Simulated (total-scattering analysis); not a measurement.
# Glassy 26SiO₂–38TiO₂–35ZrO₂ (mol %): structure factor

Glassy 26SiO₂–38TiO₂–35ZrO₂ (mol %) at 300 K, in a periodic box of 900 atoms; classical molecular dynamics, Morse and Coulomb pair potential with partial charges (Pedone, Malavasi, Menziani, Cormack and Segre, J. Phys. Chem. B 110, 11780 (2006)). The density is 3.66 g/cm³. All curves are averages over 8.0 ps. How it was made: 900 atoms placed at random at 3.79 g/cm³, melted at 4000 K for 8 ps, cooled at 200 K/ps. So fast a quench leaves no time for crystals.

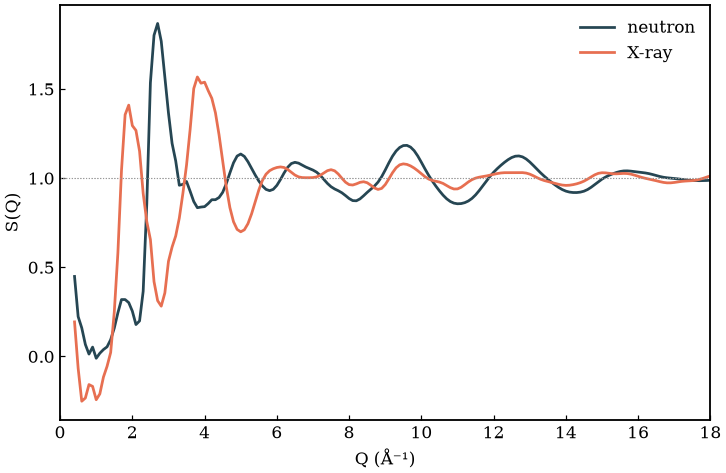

The X-ray curve is highest at Q = 3.77 Å⁻¹ (S ≈ 1.6), the neutron curve at 2.69 Å⁻¹ (S ≈ 1.9). The two differ because they weigh the pairs of atoms differently: Ti–O counts for 15 % with X-rays (at Q = 0, by the numbers of electrons) and −15 % with neutrons, O–O for 14 % and 69 %. Ti scatters neutrons with a negative length, so its pairs with other elements enter the neutron curve upside down. The first clear peak of the X-ray curve, at 1.87 Å⁻¹, stands for a repeat length of 2π/Q = 3.36 Å. S(Q) may fall below zero in this (Faber–Ziman) form, because a smooth part from the difference between the atoms, ⟨f²⟩ − ⟨f⟩², is taken off first.

Values given without a source come from calculations.

Cost of the run (LAMMPS, dynamics of 20867 steps in all, Zr106Ti115Si79O600, 900 atoms): 1.8 min of wall time on 1 thread of Arm Neoverse V1, shared host.
